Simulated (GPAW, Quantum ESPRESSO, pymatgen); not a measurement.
# V: is the PBE cell converged?

The experiment: a structure determination of V (Journal of the Electrochemical Society 107 69 1960; from the Crystallography Open Database) gives coordinates of symmetry Im-3m and, in the standard setting, a = 3.0241 Å, at 298.15 K. Of 7 other database entries left by a screen for date, conditions and known doubts (one for each paper, copies merged, outliers from papers on other subjects dropped), 7 agree within 0.3 % on the edges; their volumes differ by -0.7 to +0.4 %. The database also has entries of this formula in Fm-3m, which weren't examined. The runs start from another database entry of the same phase, not among these (a = 3.0259 Å). The calculations give a static lattice, without the thermal and zero-point expansion that the measured cell holds, so a cell somewhat smaller than measured can be the better one. Before PBE is judged against this, how far do numerical settings and the program move its result?

Main program and level: Quantum ESPRESSO 7.5; plane-wave DFT, scalar-relativistic, without spin-orbit coupling; levels PBE, program as each step says.

**1. Starting point**

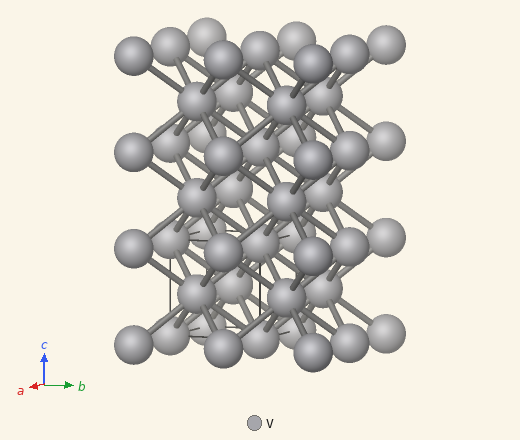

The starting structure, seen slightly off an axis (vanadium grey). 2×2×3 cells are drawn. This picture shows the conventional cell, with its axes. Some periodic images of atoms are drawn too.

**2. PBE, the base run (Quantum ESPRESSO, GBRV 1.5 ultrasoft)**

The work starts with PBE at the base settings of this series. The cutoff is 544 eV.

The input, pw.in:

```
&control
  calculation = 'vc-relax'
  pseudo_dir = './'
  outdir = './tmp'
  disk_io = 'none'
  tstress = .true.
  tprnfor = .true.
  forc_conv_thr = 3.89e-04
  etot_conv_thr = 1.0e-4
  nstep = 60
/
&system
  ibrav = 0
  nat = 1
  ntyp = 1
  ecutwfc = 40
  ecutrho = 240
  occupations = 'smearing'
  smearing = 'fd'
  degauss = 0.00367
/
&electrons
  conv_thr = 5.0e-09
  mixing_beta = 0.4
  electron_maxstep = 120
/
&ions
/
&cell
  press_conv_thr = 0.15
/
ATOMIC_SPECIES
  V 50.941 v_pbe_v1.4.uspp.F.UPF
CELL_PARAMETERS angstrom
  -1.51294500 1.51294500 1.51294500
  1.51294500 -1.51294500 1.51294500
  1.51294500 1.51294500 -1.51294500
ATOMIC_POSITIONS crystal
  V 0.00000000 0.00000000 0.00000000
K_POINTS automatic
  15 15 15 0 0 0
```

The run is started by

```console
$ OMP_NUM_THREADS=1 mpirun -n 4 pw.x -nk 4 -in pw.in > pw.x.log
```

Output:

```text
Program PWSCF v.7.5 starts

     This program is part of the open-source Quantum ESPRESSO suite
     for quantum simulation of materials; please cite
         "P. Giannozzi et al., J. Phys.:Condens. Matter 21 395502 (2009);
         "P. Giannozzi et al., J. Phys.:Condens. Matter 29 465901 (2017);
         "P. Giannozzi et al., J. Chem. Phys. 152 154105 (2020);
          URL
     in publications or presentations arising from this work. More details at

     Parallel version (MPI & OpenMP), running on       4 processor cores
     Number of MPI processes:                 4
     Threads/MPI process:                     1

     MPI processes distributed on     1 nodes
     120574 MiB available memory on the printing compute node when the environment starts

     Current dimensions of program PWSCF are:
     Max number of different atomic species (ntypx) = 10
     Max number of k-points (npk) =  40000
     Max angular momentum in pseudopotentials (lmaxx) =  4
     Message from routine setup:
     using ibrav=0 with symmetry is DISCOURAGED, use correct ibrav instead

     K-points division:     npool     =       4
     Subspace diagonalization in iterative solution of the eigenvalue problem:
     a serial algorithm will be used

     G-vector sticks info
     --------------------
     sticks:   dense  smooth     PW     G-vecs:    dense   smooth      PW
     Sum         449     291     99                 5895     3151     675

     Using Slab Decomposition

     bravais-lattice index     =            0
     lattice parameter (alat)  =       4.9520  a.u.
     unit-cell volume          =      93.4816 (a.u.)^3
     number of atoms/cell      =            1
     number of atomic types    =            1
     number of electrons       =        13.00
     number of Kohn-Sham states=           11
     kinetic-energy cutoff     =      40.0000  Ry
     charge density cutoff     =     240.0000  Ry
     scf convergence threshold =      5.0E-09
     mixing beta               =       0.4000
     number of iterations used =            8  plain     mixing
     energy convergence thresh.=      1.0E-04
     force convergence thresh. =      3.9E-04
     press convergence thresh. =      1.5E-01
     Exchange-correlation=  SLA  PW   PBX  PBC
                           (   1   4   3   4   0   0   0)
     nstep                     =           60

     celldm(1)=   4.952023  celldm(2)=   0.000000  celldm(3)=   0.000000
     celldm(4)=   0.000000  celldm(5)=   0.000000  celldm(6)=   0.000000

     crystal axes: (cart. coord. in units of alat)
               a(1) = (  -0.577350   0.577350   0.577350 )
               a(2) = (   0.577350  -0.577350   0.577350 )
               a(3) = (   0.577350   0.577350  -0.577350 )

     reciprocal axes: (cart. coord. in units 2 pi/alat)
               b(1) = ( -0.000000  0.866025  0.866025 )
               b(2) = (  0.866025 -0.000000  0.866025 )
               b(3) = (  0.866025  0.866025  0.000000 )

     PseudoPot. # 1 for V  read from file:
     ./v_pbe_v1.4.uspp.F.UPF
     Pseudo is Ultrasoft + core correction, Zval = 13.0
     Generated by new atomic code, or converted to UPF format
     Using radial grid of  853 points,  6 beta functions with:
                l(1) =   0
                l(2) =   0
                l(3) =   1
                l(4) =   1
                l(5) =   2
                l(6) =   2
     Q(r) pseudized with  8 coefficients,  rinner =    1.100   1.100   1.100
                                                       1.100   1.100

     atomic species   valence    mass     pseudopotential
     V                13.00    50.94100     V ( 1.00)

     48 Sym. Ops., with inversion, found

   Cartesian axes

     site n.     atom                  positions (alat units)
         1        V      tau(   1) = (   0.0000000   0.0000000   0.0000000  )

     number of k points=   120  Fermi-Dirac smearing, width (Ry)=  0.0037
     [... k-point list left out ...]

     Dense  grid:     5895 G-vectors     FFT dimensions: (  25,  25,  25)

     Smooth grid:     3151 G-vectors     FFT dimensions: (  20,  20,  20)

     Estimated max dynamical RAM per process >      12.73 MB

     Estimated total dynamical RAM >      46.60 MB

     Check: negative core charge=   -0.000010

     Initial potential from superposition of free atoms

     starting charge      12.9988, renormalised to      13.0000

     negative rho (up, down):  1.309E-03 0.000E+00
     Starting wfcs are   10 randomized atomic wfcs +    1 random wfcs

     total cpu time spent up to now is        1.4 secs

     per-process dynamical memory:    13.0 Mb

     Self-consistent Calculation

     iteration #  1     ecut=    40.00 Ry     beta= 0.40
     Davidson diagonalization with overlap
     ethr =  1.00E-02,  avg # of iterations =  3.0

     Threshold (ethr) on eigenvalues was too large:
     Diagonalizing with lowered threshold

     Davidson diagonalization with overlap
     ethr =  5.73E-04,  avg # of iterations =  1.0

     negative rho (up, down):  1.532E-03 0.000E+00

     total cpu time spent up to now is        1.9 secs

     total energy              =    -145.05589343 Ry
     estimated scf accuracy    <       0.07776996 Ry

     iteration #  2     ecut=    40.00 Ry     beta= 0.40
[...]
Using Slab Decomposition

     bravais-lattice index     =            0
     lattice parameter (alat)  =       4.9520  a.u.
     unit-cell volume          =      90.6569 (a.u.)^3
     number of atoms/cell      =            1
     number of atomic types    =            1
     number of electrons       =        13.00
     number of Kohn-Sham states=           11
     kinetic-energy cutoff     =      40.0000  Ry
     charge density cutoff     =     240.0000  Ry
     scf convergence threshold =      5.0E-11
     mixing beta               =       0.4000
     number of iterations used =            8  plain     mixing
     press convergence thresh. =      1.5E-01
     Exchange-correlation=  SLA  PW   PBX  PBC
                           (   1   4   3   4   0   0   0)

     celldm(1)=   4.952023  celldm(2)=   0.000000  celldm(3)=   0.000000
     celldm(4)=   0.000000  celldm(5)=   0.000000  celldm(6)=   0.000000

     crystal axes: (cart. coord. in units of alat)
               a(1) = (  -0.571476   0.571476   0.571476 )
               a(2) = (   0.571476  -0.571476   0.571476 )
               a(3) = (   0.571476   0.571476  -0.571476 )

     reciprocal axes: (cart. coord. in units 2 pi/alat)
               b(1) = ( -0.000000  0.874928  0.874928 )
               b(2) = (  0.874928 -0.000000  0.874928 )
               b(3) = (  0.874928  0.874928  0.000000 )

     PseudoPot. # 1 for V  read from file:
     ./v_pbe_v1.4.uspp.F.UPF
     Pseudo is Ultrasoft + core correction, Zval = 13.0
     Generated by new atomic code, or converted to UPF format
     Using radial grid of  853 points,  6 beta functions with:
                l(1) =   0
                l(2) =   0
                l(3) =   1
                l(4) =   1
                l(5) =   2
                l(6) =   2
     Q(r) pseudized with  8 coefficients,  rinner =    1.100   1.100   1.100
                                                       1.100   1.100

     atomic species   valence    mass     pseudopotential
     V                13.00    50.94100     V ( 1.00)

     48 Sym. Ops., with inversion, found

   Cartesian axes

     site n.     atom                  positions (alat units)
         1        V      tau(   1) = (   0.0000000   0.0000000   0.0000000  )

     number of k points=   120  Fermi-Dirac smearing, width (Ry)=  0.0037
     [... k-point list left out ...]

     Dense  grid:     5721 G-vectors     FFT dimensions: (  25,  25,  25)

     Smooth grid:     3055 G-vectors     FFT dimensions: (  20,  20,  20)

     Estimated max dynamical RAM per process >      12.50 MB

     Estimated total dynamical RAM >      45.82 MB

     Check: negative core charge=   -0.000010

     Initial potential from superposition of free atoms

     starting charge      12.9988, renormalised to      13.0000

[...]
Starting wfcs are   10 randomized atomic wfcs +    1 random wfcs

[...]
per-process dynamical memory:    18.5 Mb

     Self-consistent Calculation

[...]
total energy              =    -145.07529724 Ry
[...]
iteration #  5     ecut=    40.00 Ry     beta= 0.40
     Davidson diagonalization with overlap
     ethr =  3.41E-07,  avg # of iterations =  2.0

[...]
total cpu time spent up to now is        9.4 secs

     total energy              =    -145.07531061 Ry
     estimated scf accuracy    <       0.00000727 Ry

     iteration #  6     ecut=    40.00 Ry     beta= 0.40
     Davidson diagonalization with overlap
     ethr =  5.59E-08,  avg # of iterations =  1.9

[...]
total cpu time spent up to now is        9.7 secs

     total energy              =    -145.07531232 Ry
     estimated scf accuracy    <       0.00000012 Ry

     iteration #  7     ecut=    40.00 Ry     beta= 0.40
     Davidson diagonalization with overlap
     ethr =  9.26E-10,  avg # of iterations =  2.0

     negative rho (up, down):  1.563E-03 0.000E+00

     total cpu time spent up to now is        9.9 secs

     total energy              =    -145.07531235 Ry
     estimated scf accuracy    <          3.2E-10 Ry

     iteration #  8     ecut=    40.00 Ry     beta= 0.40
     Davidson diagonalization with overlap
     ethr =  2.49E-12,  avg # of iterations =  1.9

     negative rho (up, down):  1.563E-03 0.000E+00

     total cpu time spent up to now is       10.2 secs

     total energy              =    -145.07531235 Ry
     estimated scf accuracy    <          2.1E-10 Ry

     iteration #  9     ecut=    40.00 Ry     beta= 0.40
     Davidson diagonalization with overlap
     ethr =  1.59E-12,  avg # of iterations =  2.0

     negative rho (up, down):  1.563E-03 0.000E+00

     total cpu time spent up to now is       10.4 secs

     End of self-consistent calculation
     [... eigenvalues left out ...]
     the Fermi energy is    16.6576 ev

!    total energy              =    -145.07531235 Ry
     estimated scf accuracy    <          1.4E-11 Ry
     smearing contrib. (-TS)   =      -0.00092486 Ry
     internal energy E=F+TS    =    -145.07438749 Ry

     The total energy is F=E-TS. E is the sum of the following terms:
     one-electron contribution =     -45.95280624 Ry
     hartree contribution      =      29.18831254 Ry
     xc contribution           =     -19.64575118 Ry
     ewald contribution        =    -108.66414261 Ry

     convergence has been achieved in   9 iterations

     negative rho (up, down):  1.563E-03 0.000E+00

     Forces acting on atoms (cartesian axes, Ry/au):

     atom    1 type  1   force =     0.00000000    0.00000000    0.00000000

     Total force =     0.000000     Total SCF correction =     0.000000

     Computing stress (Cartesian axis) and pressure

     negative rho (up, down):  1.563E-03 0.000E+00
          total   stress  (Ry/bohr**3)                   (kbar)     P=       -0.06
  -0.00000043   0.00000000   0.00000000           -0.06        0.00        0.00
   0.00000000  -0.00000043   0.00000000            0.00       -0.06        0.00
   0.00000000   0.00000000  -0.00000043            0.00        0.00       -0.06

     Message from routine punch:
     Nothing written, as per user request (disk_io='none')

     [... timings left out ...]
=------------------------------------------------------------------------------=
   JOB DONE.
=------------------------------------------------------------------------------=
```

Wall time 12 s (4 MPI ranks of Intel Xeon at 2.50GHz (Skylake/Cascade Lake), shared host); peak memory 0.24 GiB; 45 s of CPU time.

The steps of the relaxation:

```csv
step,energy less that of the first step (eV),largest force (eV/Å),volume (Å³)
1,0.0000,0.0000,13.85
2,-0.0070,0.0000,13.49
3,-0.0071,0.0000,13.43
4,-0.0071,0.0000,13.43
5,-0.0070,0.0000,13.43
```

```csv
"conventional cell, symmetrised",before,after,change
a (Å),3.026,2.995,-1.0 %
b (Å),3.026,2.995,-1.0 %
c (Å),3.026,2.995,-1.0 %
volume (Å³/atom),13.85,13.43,-3.0 %
```

The relaxed structure:

```
CELL_PARAMETERS angstrom
-1.49755 1.49755 1.49755
1.49755 -1.49755 1.49755
1.49755 1.49755 -1.49755
ATOMIC_POSITIONS crystal
V 0.00000 0.00000 0.00000
```

Quantum ESPRESSO ends a cell relaxation with one calculation on a basis chosen anew, whose energy isn't comparable with those of the walk. The program keeps the symmetry of the start, so no distortion to lower symmetry was tested.

Conventional cell: a = 2.9951 Å (-0.96 %); volume 13.434 Å³ an atom.

PBE: volume error -2.8 %.

**3. PBE, k-mesh 8×8×8**

This run takes the base input with another k-mesh, to see whether the cell has converged in Brillouin-zone sampling.

Edit pw.in of step 2 so:

```diff
@@ -40,2 +40,2 @@
 K_POINTS automatic
-  15 15 15 0 0 0
+  8 8 8 0 0 0
```

Output:

```text
[banner, memory and clock lines left out]
Program PWSCF v.7.5 starts

          URL

     Message from routine setup:
     using ibrav=0 with symmetry is DISCOURAGED, use correct ibrav instead

     G-vector sticks info

     bravais-lattice index     =            0
     lattice parameter (alat)  =       4.9520  a.u.
     unit-cell volume          =      93.4816 (a.u.)^3
     number of atoms/cell      =            1
[...]
Computing stress (Cartesian axis) and pressure

     negative rho (up, down):  1.549E-03 0.000E+00
          total   stress  (Ry/bohr**3)                   (kbar)     P=       -0.02
[...]
0.00000000  -0.00000014   0.00000000            0.00       -0.02        0.00
   0.00000000   0.00000000  -0.00000014            0.00        0.00       -0.02

     Message from routine punch:
     Nothing written, as per user request (disk_io='none')

     [... timings left out ...]
[key lines of the parts left out:]
!    total energy              =    -145.07617354 Ry
the Fermi energy is    16.7816 ev
convergence has been achieved in   9 iterations
```

Elapsed: 5.7 s, on 4 MPI ranks; peak memory 0.23 GiB; 21 s of CPU time.

Conventional cell: a = 2.9895 Å (-1.14 %); volume 13.359 Å³ an atom.

PBE, k-mesh 8×8×8: volume error -3.4 %, against -2.8 % for PBE; the edges move by 0.19 % at most.

**4. PBE, cutoff 735 eV**

This run takes the base input with another plane-wave cutoff, for wavefunctions and density alike. Stress converges more slowly with the basis than energy does, so cells feel a low cutoff first.

Edit pw.in of step 3 so:

```diff
@@ -15,4 +15,4 @@
   ntyp = 1
-  ecutwfc = 40
-  ecutrho = 240
+  ecutwfc = 54
+  ecutrho = 324
   occupations = 'smearing'
@@ -40,2 +40,2 @@
 K_POINTS automatic
-  8 8 8 0 0 0
+  15 15 15 0 0 0
```

Output:

```text
[banner, memory and clock lines left out]
Program PWSCF v.7.5 starts

          URL

     Message from routine setup:
     using ibrav=0 with symmetry is DISCOURAGED, use correct ibrav instead

     G-vector sticks info

     bravais-lattice index     =            0
     lattice parameter (alat)  =       4.9520  a.u.
     unit-cell volume          =      93.4816 (a.u.)^3
     number of atoms/cell      =            1
[...]
Computing stress (Cartesian axis) and pressure

     negative rho (up, down):  8.823E-04 0.000E+00
          total   stress  (Ry/bohr**3)                   (kbar)     P=        0.09
[...]
-0.00000000   0.00000062  -0.00000000           -0.00        0.09       -0.00
  -0.00000000  -0.00000000   0.00000062           -0.00       -0.00        0.09

     Message from routine punch:
     Nothing written, as per user request (disk_io='none')

     [... timings left out ...]
[key lines of the parts left out:]
!    total energy              =    -145.07541282 Ry
the Fermi energy is    16.6592 ev
convergence has been achieved in   9 iterations
```

Wall time 25 s (4 MPI ranks); peak memory 0.26 GiB; 97 s of CPU time.

Conventional cell: a = 2.9950 Å (-0.96 %); volume 13.432 Å³ an atom.

PBE, cutoff 735 eV: volume error -2.9 %, against -2.8 % for PBE; the edges move by 0.00 % at most.

**5. PBE, k-mesh 11×11×11**

This run takes the base input with another k-mesh, to see whether the cell has converged in Brillouin-zone sampling.

Edit pw.in of step 4 so:

```diff
@@ -15,4 +15,4 @@
   ntyp = 1
-  ecutwfc = 54
-  ecutrho = 324
+  ecutwfc = 40
+  ecutrho = 240
   occupations = 'smearing'
@@ -40,2 +40,2 @@
 K_POINTS automatic
-  15 15 15 0 0 0
+  11 11 11 0 0 0
```

Output:

```text
[banner, memory and clock lines left out]
Program PWSCF v.7.5 starts

          URL

     Message from routine setup:
     using ibrav=0 with symmetry is DISCOURAGED, use correct ibrav instead

     G-vector sticks info

     bravais-lattice index     =            0
     lattice parameter (alat)  =       4.9520  a.u.
     unit-cell volume          =      93.4816 (a.u.)^3
     number of atoms/cell      =            1
[...]
Computing stress (Cartesian axis) and pressure

     negative rho (up, down):  1.568E-03 0.000E+00
          total   stress  (Ry/bohr**3)                   (kbar)     P=       -0.04
[...]
-0.00000000  -0.00000026  -0.00000000           -0.00       -0.04       -0.00
  -0.00000000   0.00000000  -0.00000026           -0.00        0.00       -0.04

     Message from routine punch:
     Nothing written, as per user request (disk_io='none')

     [... timings left out ...]
[key lines of the parts left out:]
!    total energy              =    -145.07507608 Ry
the Fermi energy is    16.5874 ev
convergence has been achieved in  10 iterations
```

Elapsed: 7.5 s, on 4 MPI ranks; peak memory 0.24 GiB; 28 s of CPU time.

Conventional cell: a = 2.9973 Å (-0.89 %); volume 13.463 Å³ an atom.

PBE, k-mesh 11×11×11: volume error -2.6 %, against -2.8 % for PBE; the edges move by 0.07 % at most.

[end of part 1 of 2]

[Logs are printed without paths, hosts, clocks, repeated set-up lines and the standing remarks that a program may print on its own settings, such as how far it seeks lower states.]

[Hosts, paths, dates, database ids (printed as entryN), source tags and the programs' standing remarks are cut or masked in the printed files.]

[Quantum ESPRESSO's closing line is left out.]
